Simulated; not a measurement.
# Phonon dispersion of InAs

InAs in the cubic space group F4̄3m; a = 6.087 Å. The phonons were computed with PBEsol by density-functional perturbation theory on 4 × 4 × 4 wavevectors (a plane-wave cutoff of 420 eV and 12 × 12 × 12 k-points), at the computed lattice constants. The density of states beside it is slightly smoothed.

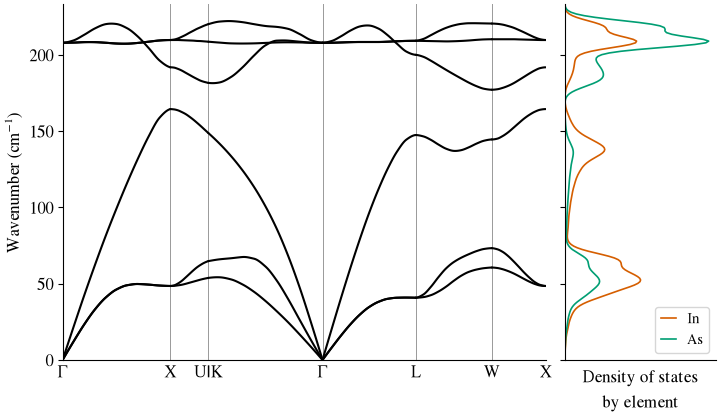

**Which of the acoustic branches coincide along a line from Γ?** Along Γ–X, for example, the two lowest branches coincide: they are the transverse acoustic pair, which reaches 48.5 cm⁻¹ at X.

**What do the slopes of the acoustic branches at Γ tell?** The slopes of the acoustic branches next to Γ give speeds of sound towards X of 2.2 km/s for the two transverse waves and 3.9 km/s for the longitudinal one.

**What is the widest gap in the spectrum on these lines?** It runs from 164 to 177 cm⁻¹, with three branches below it.

**How many atoms does the primitive cell hold, judging by the number of branches?** Two: there are 6 branches, three for each atom.

Run time: 6.3 min on 4 threads of Arm Neoverse V1, shared host (DFPT phonons, PBEsol, InAs, 2 atoms, k-mesh 12×12×12, cutoff 420 eV, q-mesh 4×4×4).
